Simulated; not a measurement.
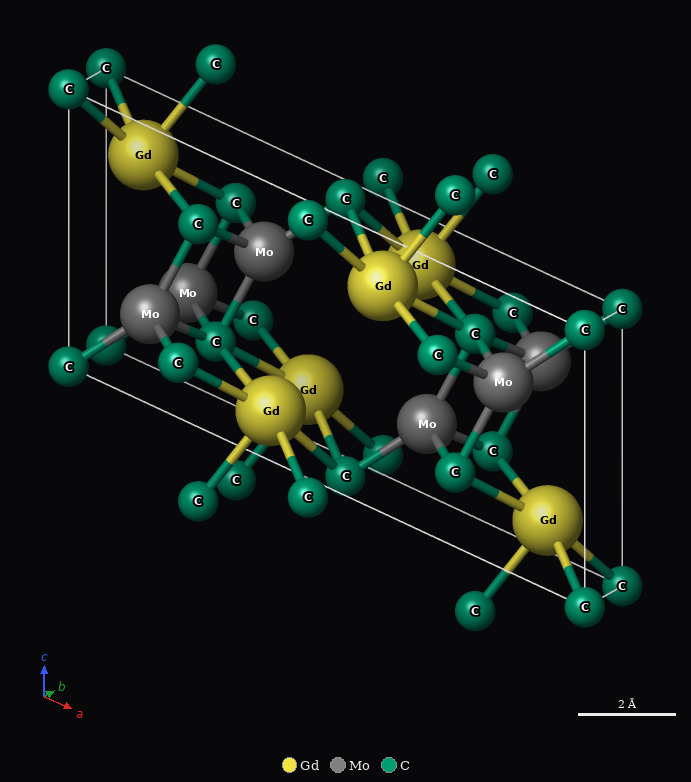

The input geometry (ball-and-stick view of the cell 2 times as large as that of the calculation, set on its symmetry axes, seen slightly off an axis; bonded neighbours outside the cell are drawn too). An atom can appear more than once, as a periodic image.

## Single-point calculation, with input and output: Gd₂Mo₂C₃

System: Gd₂Mo₂C₃ (C2/m, 7 atoms in the cell).
Method: DFT PBEsol, scalar-relativistic, plane waves, PAW, spin-polarised.

The structure derives from an entry of the Crystallography Open Database. Figures and captions count atoms from 1; the log counts them from 0 in places.

The input:
```yaml
crystal:
  lattice:
    - [5.95471774, -1.68432728, 0.0]
    - [5.95471774, 1.68432728, 0.0]
    - [-2.26656523, 0.0, 5.31131726]
  atoms:
    - { symbol: Gd, position: [0.39147, 0.39147, 0.18063], spin: 7.0 }
    - { symbol: Gd, position: [0.60853, 0.60853, 0.81937], spin: 7.0 }
    - { symbol: Mo, position: [0.15766, 0.15766, 0.3259] }
    - { symbol: Mo, position: [0.84234, 0.84234, 0.6741] }
    - { symbol: C, position: [0.2512, 0.2512, 0.732] }
    - { symbol: C, position: [0.7488, 0.7488, 0.268] }
    - { symbol: C, position: [0.0, 0.0, 0.0] }
basis:
  ecutwfc: 420
kpoints:
  mp_grid: { grid: [6, 6, 4] }
hamiltonian:
  xc: pbesol
scf:
  occupations: { method: gaussian, width: 0.1 }
  lower_state_search: "off"
output:
  forces: true
  stress: true
  eigenvalues: true
  populations: true
  hubbard: { sites: [{ species: Gd, l: f }] }
magnetization:
  spin_polarized: true
```

Hardware: 8 threads of Arm Neoverse V2, 24 GiB of memory available, shared host.

Command:
```bash
dft run input.yaml --threads 8 --pin off --max-ram 14336MiB --backend cpu --events-out ev --progress --plain --runs-dir out
```

Log:
```
Gd: projections on atomic orbitals take those of the free atom [Kr 4d10] 4f7 5s2 5p6 5d1 6s2, of charge +0.00 (hamiltonian.pseudopotentials.projection_atoms); the dataset's partial waves leave at most 2.5e-4 of an orbital's norm unspanned inside its sphere
Engine: dft, aarch64-unknown-linux-gnu
Pseudopotentials: kind: paw
Pseudopotential: Gd, paw, valence charge 18, recommended cutoff 420 eV (normal), Gd.paw
Pseudopotential: Mo, paw, valence charge 14, recommended cutoff 420 eV (normal), Mo.paw
Pseudopotential: C, paw, valence charge 4, recommended cutoff 420 eV (normal), C.paw
Functional definition: PBEsol
  exchange = pbesol_x
  correlation = pbesol_c
Crystal: 7 atoms, lattice volume = 106.542 Å³
Basis set: ecut = 420 eV, 2089 PW (Γ), exchange–correlation on 90×90×80 points (8 copies of the dense FFT grid, shifted against one another)
Bands: 54, of which v1, the nominal top of the filled ones, is band 38 counted from 1 (37 counted from 0)
Symmetry: 4 space group operations
Space group: C2/m (ITA 12), of the structure as read, at distance tolerance 4.7e-5 Å
Magnetic group: BNS 12.58 (UNI 65), of the structure as read, at distance tolerance 4.7e-5 Å
k-points: 47 of 144
Non-local potential: Gd, projectors of the file, l = 0: 3, l = 1: 2, l = 2: 2, l = 3: 3
Non-local potential: Mo, projectors of the file, l = 0: 3, l = 1: 2, l = 2: 2, l = 3: 1
Non-local potential: C, projectors of the file, l = 0: 2, l = 1: 2, l = 2: 1
PAW form: soft (Blöchl's): semilocal exchange-correlation on the pseudo side does not see the compensation charge
PAW frozen core: Gd, regenerated for the run's functional, and the local potential with it (the file was generated under x = pbe(κ = 0.804, μ = 0.2195149727645171), c = pbe(β = 0.06672455060314922))
PAW frozen core: Mo, regenerated for the run's functional, and the local potential with it (the file was generated under x = pbe(κ = 0.804, μ = 0.2195149727645171), c = pbe(β = 0.06672455060314922))
PAW frozen core: C, regenerated for the run's functional, and the local potential with it (the file was generated under x = pbe(κ = 0.804, μ = 0.2195149727645171), c = pbe(β = 0.06672455060314922))
PAW one-centre angular grid: Gd, 590 points (default); XC on 64 Gauss nodes
PAW one-centre angular grid: Mo, 590 points (default); XC on 64 Gauss nodes
PAW one-centre angular grid: C, 110 points (default); XC on 64 Gauss nodes
Initial density: superposition of atomic densities (chi_scale 0.1, normalization cell, long waves kept (reshape's long-wave potential 0.04 eV rms))
Starting moments: Σ|m| = 14 μB on 2 of 7 sites
Initial wavefunctions: pseudopotential atomic-orbital guess
Functional: x = pbesol(κ = 0.804, μ = 0.12345679012345678), c = pbesol(β = 0.046)
SCF iter   1: F=—  HF=-29008.093356 eV  |F-HF|=—  |Δ(HF+E_count)|=         —  Δρ=2.13e-1 (↑2.13e-1 ↓1.57e-1)  dr2=2.28e2  dr2_m=7.72e0  M=9.984 μB ∫|m|=10.325 μB  β_m=0.07  ethr=3.10e-3  ⟨swp⟩=6.0  Hψ=16869  notcnv=0
Mixer restart at iter 1: flushing history
preconditioner: auto → Kerker (q_TF=auto, 2.579 Å⁻¹)  [metal: Δε(μ)=0.000 eV  Ē_g=9.956 eV  σ=0.100 eV  W_gap=0.00  n_scr=38 (ndim 8)  ℏωp=26.9 eV  f_vac=0.000  D(μ)=40.90/eV (n_scr^D=1048)]
spin=Collinear: Kerker preconditioning applied to the charge; magnetization (m = ρ↑ − ρ↓) channel mixes plain (no charge-response kernel on spin).
SCF iter   2: F=—  HF=-29000.549369 eV  |F-HF|=—  |Δ(HF+E_count)|=    7.54e0  Δρ=2.06e-1 (↑1.84e-1 ↓2.06e-1)  dr2=7.18e1  dr2_m=3.05e1  M=14.275 μB ∫|m|=14.629 μB  β_m=0.54  ethr=3.10e-3  ⟨swp⟩=3.4  Hψ=10124  notcnv=0  defer=513
Mixer restart at iter 2: flushing history
SCF iter   3: F=—  HF=-28993.517873 eV  |F-HF|=—  |Δ(HF+E_count)|=    7.03e0  Δρ=1.23e-1 (↑1.00e-1 ↓1.23e-1)  dr2=4.02e1  dr2_m=8.58e0  M=14.097 μB ∫|m|=14.527 μB  β_m=0.43  ethr=3.10e-3  ⟨swp⟩=2.9  Hψ=10642  notcnv=0  defer=443
Mixer restart at iter 3: flushing history
SCF iter   4: F=—  HF=-28990.527926 eV  |F-HF|=—  |Δ(HF+E_count)|=    2.99e0  Δρ=8.66e-2 (↑6.62e-2 ↓8.66e-2)  dr2=2.48e1  dr2_m=3.47e0  M=14.034 μB ∫|m|=14.506 μB  β_m=0.56  ethr=3.10e-3  ⟨swp⟩=2.7  Hψ=7645  notcnv=0  defer=443
Mixer restart at iter 4: flushing history
SCF iter   5: F=—  HF=-28988.942118 eV  |F-HF|=—  |Δ(HF+E_count)|=    1.59e0  Δρ=5.49e-2 (↑3.88e-2 ↓5.49e-2)  dr2=1.24e1  dr2_m=1.00e0  M=14.020 μB ∫|m|=14.487 μB  β_m=0.79  ethr=3.10e-3  ⟨swp⟩=2.9  Hψ=8626  notcnv=0  defer=437
Mixer restart at iter 5: flushing history
SCF iter   6: F=—  HF=-28989.225485 eV  |F-HF|=—  |Δ(HF+E_count)|=   2.83e-1  Δρ=2.84e-2 (↑2.05e-2 ↓2.84e-2)  dr2=4.45e0  dr2_m=1.22e-1  M=14.003 μB ∫|m|=14.463 μB  β_m=1.00  ethr=3.10e-3  ⟨swp⟩=2.9  Hψ=8000  notcnv=0  defer=431
SCF iter   7: F=—  HF=-28990.777262 eV  |F-HF|=—  |Δ(HF+E_count)|=    1.55e0  Δρ=1.22e-2 (↑9.05e-3 ↓1.22e-2)  dr2=4.00e-1  dr2_m=1.40e-2  M=13.988 μB ∫|m|=14.436 μB  β_m=0.30  ethr=3.10e-3  ⟨swp⟩=3.1  Hψ=8963  notcnv=0  defer=427
Mixer restart at iter 7: flushing history
spin-set hold released at iteration 7 (site moments contracting): the magnetisation degrees of freedom join the quasi-Newton model from the next iteration; the mixer history was flushed
SCF iter   8: F=—  HF=-28992.136867 eV  |F-HF|=—  |Δ(HF+E_count)|=    1.36e0  Δρ=9.30e-3 (↑6.36e-3 ↓9.30e-3)  dr2=2.39e-1  dr2_m=9.31e-3  M=14.000 μB ∫|m|=14.453 μB  β_m=0.65  ethr=5.27e-4  ⟨swp⟩=1.7  Hψ=7117  notcnv=0  defer=420
SCF iter   9: F=—  HF=-28993.453997 eV  |F-HF|=—  |Δ(HF+E_count)|=    1.32e0  Δρ=2.03e-3 (↑2.00e-3 ↓2.03e-3)  dr2=2.07e-2  dr2_m=2.74e-4  M=14.008 μB ∫|m|=14.461 μB  β_m=0.67  ethr=3.15e-4  ⟨swp⟩=2.7  Hψ=10006  notcnv=0  defer=420
SCF iter  10: F=—  HF=-28993.449102 eV  |F-HF|=—  |Δ(HF+E_count)|=   4.89e-3  Δρ=1.08e-3 (↑1.08e-3 ↓8.73e-4)  dr2=7.95e-3  dr2_m=8.88e-5  M=14.006 μB ∫|m|=14.456 μB  β_m=0.73  ethr=2.73e-5  ⟨swp⟩=2.2  Hψ=8074  notcnv=0  defer=404
SCF iter  11: F=—  HF=-28993.447691 eV  |F-HF|=—  |Δ(HF+E_count)|=   1.41e-3  Δρ=4.01e-4 (↑3.74e-4 ↓4.01e-4)  dr2=1.23e-3  dr2_m=6.19e-6  M=14.000 μB ∫|m|=14.448 μB  β_m=0.87  ethr=1.05e-5  ⟨swp⟩=2.1  Hψ=7242  notcnv=0  defer=404
SCF iter  12: F=—  HF=-28993.447642 eV  |F-HF|=—  |Δ(HF+E_count)|=   4.85e-5  Δρ=1.94e-4 (↑1.94e-4 ↓1.52e-4)  dr2=2.00e-4  dr2_m=1.40e-6  M=14.000 μB ∫|m|=14.446 μB  β_m=0.81  ethr=1.62e-6  ⟨swp⟩=2.0  Hψ=7271  notcnv=0  defer=400
SCF iter  13: F=—  HF=-28993.447548 eV  |F-HF|=—  |Δ(HF+E_count)|=   9.38e-5  Δρ=2.11e-4 (↑2.04e-4 ↓2.11e-4)  dr2=2.96e-4  dr2_m=3.96e-7  M=13.998 μB ∫|m|=14.443 μB  β_m=0.67  ethr=2.64e-7  ⟨swp⟩=2.0  Hψ=8811  notcnv=0  defer=400
SCF iter  14: F=—  HF=-28993.447481 eV  |F-HF|=—  |Δ(HF+E_count)|=   6.76e-5  Δρ=5.79e-5 (↑5.79e-5 ↓4.35e-5)  dr2=2.24e-5  dr2_m=1.27e-7  M=13.998 μB ∫|m|=14.443 μB  β_m=0.79  ethr=2.64e-7  ⟨swp⟩=2.4  Hψ=7024  notcnv=0  defer=400
SCF iter  15: F=—  HF=-28993.447500 eV  |F-HF|=—  |Δ(HF+E_count)|=   1.96e-5  Δρ=1.20e-5 (↑1.13e-5 ↓1.20e-5)  dr2=9.63e-7  dr2_m=1.80e-8  M=13.998 μB ∫|m|=14.444 μB  β_m=0.88  ethr=2.95e-8  ⟨swp⟩=2.4  Hψ=8077  notcnv=0  defer=400
SCF iter  16: F=-28993.447500 eV  HF=-28993.447500 eV  |F-HF|=2.98e-8  |Δ(HF+E_count)|=   6.94e-8  Δρ=3.61e-6 (↑3.32e-6 ↓3.61e-6)  dr2=6.65e-8  dr2_m=5.09e-10  M=13.998 μB ∫|m|=14.444 μB  ethr=1.32e-10  ⟨swp⟩=12.1  Hψ=29011  notcnv=0
SCF 1 converged in 16 iterations: F = -28993.447500 eV  dr2 = 6.65e-8
  greatest PAW one-centre occupation: 0.999 electrons in one spin orbital (limit 2), on the Mo atom at site 3 (counted from 0), in its partial waves of l = 0
```

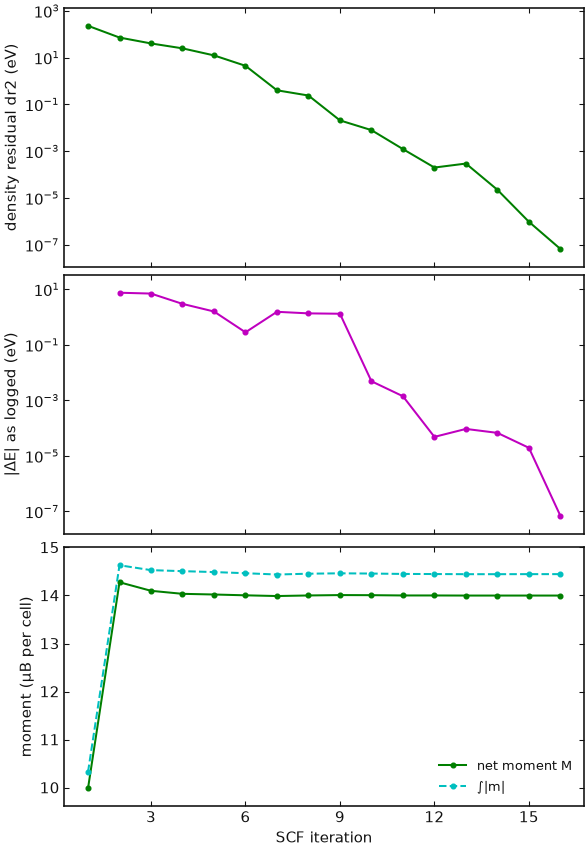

Convergence of the self-consistent field: density residual dr2, size of the energy change and magnetic moment against the SCF iteration. The residual falls almost steadily, with no more than small rises. The net moment goes from 10.0 to 14.0 μB per cell.

```
SCF converged after 16 iterations
Magnetization: 13.9982 μB (44.9991 up, 31.0009 down)
Absolute magnetization: 14.4443 μB (∫|ρ↑−ρ↓|, with the PAW one-centre terms)
Spin contamination: 0.1339 ħ² per cell (⟨S²⟩ above its minimum at these occupations)
Per-site moments (μB) at R_I (Å): [(6.8500933336565994, 1.019227359287148), (6.850093333656602, 1.019227359287148), (-0.035715462952690416, 0.8547279408282642), (-0.03571546295268965, 0.8547279408282645), (-0.026534681874062938, 0.8664259741808669), (-0.026534681874063167, 0.8664259741808674), (-0.038544979045719054, 0.8547279408282642)]
Free energy (F): -28993.447500 eV
Harris-Foulkes:  -28993.447500 eV  (|F-HF|=2.98e-8)
Internal energy: -28993.436192 eV  (E = F + TS)
E sigma→0 (E₀):  -28993.441846 eV
Entropy (-TS):   -0.011308 eV (-1.615 meV/atom)
Fermi energy:    15.262647 eV
--- Per-component energies (eV) ---
  E_band       = -94.997180
  E_kinetic    = 1952.199564
  E_local      = -5932.592901  (includes V_loc(G=0)·N_el)
  E_nonlocal   = 946.785270
  E_hartree    = 2298.507265
  E_xc         = -973.281088
  E_vxc        = -1142.463800  (∫ρ·V_xc dr)
  E_paw        = -19262.556124  (= ΣΔE_a)
  E_vpaw       = -515.941996  (= ΣTr[D̂ρ^β])
  E_aug_tail   = 0.000073  (compensation charges beyond the density's cutoff)
  E_ewald      = -8024.302493
  E_core_change = 1.804242  (= ΣΔE_core)
  E_smearing   = -0.011308  (= −TS)
  E_closure    = 0.000000  (closes the sum)
  Σ components = -28993.447500   (vs F -28993.447500, Δ=0.00e0)
--- Forces (eV/Å), atoms counted from 1 ---
  atom   1  Gd    -0.11245845    -0.00000000    -0.23180637
  atom   2  Gd     0.11245845     0.00000000     0.23180637
  atom   3  Mo     0.26553788    -0.00000000    -0.10537994
  atom   4  Mo    -0.26553788     0.00000000     0.10537994
  atom   5  C      0.00838518    -0.00000000    -0.11155501
  atom   6  C     -0.00838518     0.00000000     0.11155501
  atom   7  C      0.00000000     0.00000000     0.00000000
  max |Σ_I F_I| component: 5.55e-17 eV/Å
--- Stress (GPa, compression-positive) ---
       -6.228693       0.000000      -0.571979
        0.000000      -6.300240      -0.000000
       -0.571979      -0.000000      -7.045573
  P = ⅓ Tr σ = -6.5248 GPa (-65.248 kbar)
--- Band table (eV; the first three rows and the last of 94) ---
  k-point 0 ↑: bands = ["-45.5804", "-45.5121", "-28.8423", "-28.8026", "-19.9780", "-19.7575", "-19.6864", "-19.5790", "-19.5782", "-19.5389", "-6.6187", "-6.4402", "-6.3566", "-6.1100", "-5.9785", "-5.9509", "3.9325", "5.1439", "6.2022", "9.9226", "10.5783", "11.2352", "11.2591", "11.3886", "11.4226", "11.4677", "11.5435", "11.5439", "11.5694", "11.5919", "11.6152", "11.6225", "11.6226", "11.6402", "11.6445", "11.6598", "11.9554", "12.0781", "12.2780", "12.8118", "13.6366", "13.8808", "14.2274", "14.5591", "14.6582", "15.4332", "16.1127", "16.8763", "17.4771", "17.7810", "18.1836", "18.5564", "19.2448", "19.5886"]
  k-point 1 ↑: bands = ["-45.5804", "-45.5121", "-28.8377", "-28.8076", "-19.9744", "-19.7579", "-19.6856", "-19.5786", "-19.5781", "-19.5419", "-6.5791", "-6.4529", "-6.3604", "-6.1542", "-5.9896", "-5.9409", "4.2224", "5.0969", "5.9488", "10.1235", "10.4873", "11.2440", "11.2582", "11.3444", "11.3690", "11.5024", "11.5448", "11.5614", "11.5848", "11.5987", "11.6180", "11.6249", "11.6381", "11.6493", "11.6706", "11.7573", "12.0329", "12.1249", "12.3234", "12.7949", "12.8556", "13.5625", "14.1895", "14.7207", "15.1670", "15.6302", "15.8491", "17.0506", "17.3154", "18.0306", "18.2560", "18.2897", "19.1595", "19.5917"]
  k-point 2 ↑: bands = ["-45.5804", "-45.5122", "-28.8306", "-28.8150", "-19.9707", "-19.7583", "-19.6849", "-19.5781", "-19.5779", "-19.5450", "-6.5340", "-6.4666", "-6.3557", "-6.2113", "-5.9974", "-5.9342", "4.7367", "4.9276", "5.5851", "10.5819", "10.6917", "10.9634", "11.2310", "11.3092", "11.3351", "11.4490", "11.5242", "11.5507", "11.5829", "11.5853", "11.6100", "11.6258", "11.6388", "11.6742", "11.6758", "11.6859", "11.8894", "12.1109", "12.1554", "12.5656", "13.0498", "13.3804", "14.2750", "14.7764", "15.4524", "15.9402", "16.0270", "16.5880", "17.0765", "18.0968", "18.1381", "18.3533", "18.9991", "19.5821"]
  k-point 46 ↓: bands = ["-45.6161", "-45.5479", "-25.8127", "-25.7720", "-20.0035", "-19.7918", "-19.7355", "-19.6327", "-19.6134", "-19.5686", "-4.5460", "-4.4407", "-4.1478", "-3.8737", "-3.7395", "-3.6639", "4.8628", "5.1717", "5.6214", "10.2717", "10.9953", "11.4886", "11.6326", "11.7298", "11.9313", "12.1921", "13.1959", "13.6702", "14.5845", "14.6866", "14.7657", "14.8425", "16.0815", "16.1788", "16.6076", "16.6377", "16.7144", "16.7460", "16.7488", "16.7657", "16.7947", "16.7975", "16.7992", "16.8499", "16.9010", "17.0002", "17.1638", "17.5305", "18.4724", "18.7857", "19.1002", "19.5187", "19.9342", "19.9942"]
--- Löwdin populations: 7 sites ---
  site symbol       q [e]    m [muB]
     0     Gd     17.6387     7.1040
     1     Gd     17.6387     7.1040
     2     Mo     13.4303    -0.0482
     3     Mo     13.4303    -0.0482
     4      C      4.5475    -0.0307
     5      C      4.5475    -0.0307
     6      C      4.5687    -0.0528
  spilling = 0.002610 (of n_electrons = 76.000000)
--- Occupation matrices: 2 shells (Löwdin-built; ε = 2.00e-2, provisional) ---
  Gd0 f_4F: site group Cs (m)
  Gd0 f_4F up     Tr n = 6.9831  λ = 0.996 0.997 0.997 0.997 0.998 0.998 0.999  [7× z3 0.14 A'(0.57)]
  Gd0 f_4F dn     Tr n = 0.1198  λ = 0.007 0.012 0.015 0.019 0.019 0.023 0.025  [7× z3 0.14 A'(0.57)]
  Gd1 f_4F: site group Cs (m)
  Gd1 f_4F up     Tr n = 6.9831  λ = 0.996 0.997 0.997 0.997 0.998 0.998 0.999  [7× z3 0.14 A'(0.57)]
  Gd1 f_4F dn     Tr n = 0.1198  λ = 0.007 0.012 0.015 0.019 0.019 0.023 0.025  [7× z3 0.14 A'(0.57)]
  Tr n, λ and their labels are of the run-group-symmetrised matrices; stabiliser: 4 of 8 elements of G0×{1,Θ} (closed), max defect 2.9e-15 at τ = 4.2e-3
```

File populations.tsv:
```
# site	symbol	l	j	q_up	q_dn
# orbitals = lowdin
# n_electrons = 76.000000
# spilling = 0.002610
# projection_atom_Gd: [Kr 4d10] 4f7 5s2 5p6 5d1 6s2
0	Gd	0_5S	-	0.976453	0.978686
0	Gd	0_6S	-	0.234589	0.207781
0	Gd	1_5P	-	2.984940	2.975177
0	Gd	2_5D	-	1.192292	0.985884
0	Gd	3_4F	-	6.983084	0.119800
1	Gd	0_5S	-	0.976453	0.978686
1	Gd	0_6S	-	0.234589	0.207781
1	Gd	1_5P	-	2.984940	2.975177
1	Gd	2_5D	-	1.192292	0.985884
1	Gd	3_4F	-	6.983084	0.119800
2	Mo	0_4S	-	0.969665	0.969378
2	Mo	0_5S	-	0.252287	0.248692
2	Mo	1_4P	-	2.986624	2.985726
2	Mo	2_4D	-	2.482469	2.535436
3	Mo	0_4S	-	0.969665	0.969378
3	Mo	0_5S	-	0.252287	0.248692
3	Mo	1_4P	-	2.986624	2.985726
3	Mo	2_4D	-	2.482469	2.535436
4	C	0_2S	-	0.654438	0.659259
4	C	1_2P	-	1.603994	1.629832
5	C	0_2S	-	0.654438	0.659259
5	C	1_2P	-	1.603994	1.629832
6	C	0_2S	-	0.656147	0.662369
6	C	1_2P	-	1.601783	1.648358
```

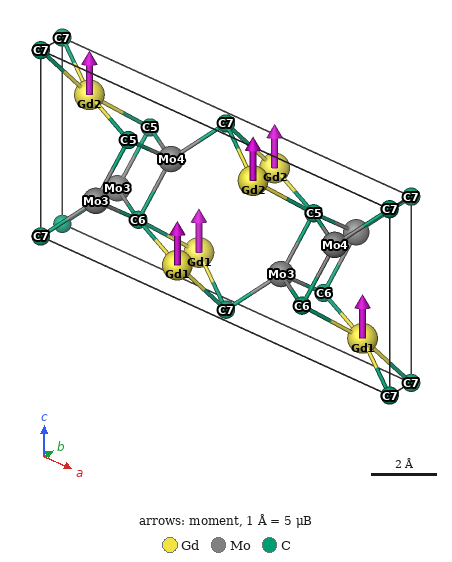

Magnetic moments of the sites as pink arrows (ball-and-stick view of the cell 2 times as large as that of the calculation, set on its symmetry axes, seen slightly off an axis; atoms are numbered from 1 in the order of the input); small moments hardly show. The run is collinear, so the axis drawn is arbitrary. Site moments: Gd1, Gd2 (6.85 μB). They are counted near the atoms and needn't add up to the moment of the cell.

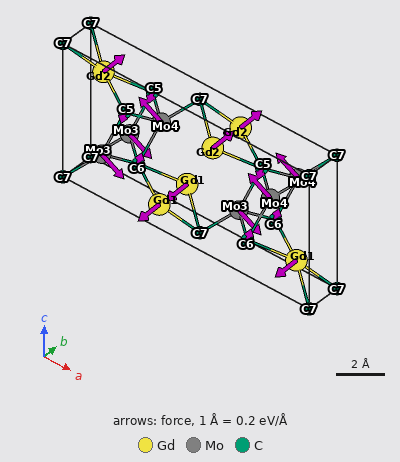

Forces on the atoms as pink arrows (ball-and-stick view of the cell 2 times as large as that of the calculation, set on its symmetry axes, seen slightly off an axis; atoms are numbered from 1 in the order of the input). The largest act on Mo3, Mo4 (0.29 eV/Å); Gd1, Gd2 (0.26 eV/Å); C5, C6 (0.11 eV/Å). The geometry is not a stationary point of this energy.

Results in brief:

| quantity | value |
| --- | --- |
| outcome | converged |
| space group (tolerance 0.01 Å) | C2/m (12) |
| electrons treated | 76 |
| free energy | −28993.4475 eV |
| Fermi energy | 15.263 eV |
| gap on the k-point mesh | none (metallic) |
| net moment of the cell | 14.00 μB |
| integrated absolute moment | 14.44 μB |
| pressure | −6.52 GPa |
| largest force (length of the vector) | 0.286 eV/Å |
| wall time | 8.6 s (CPU time 63 s) |
| peak memory | 0.63 GiB |

Notes:

The electronic state found may not be the lowest one. The cell is under a tension of 6.5 GPa at this level, so it is not at its equilibrium volume.
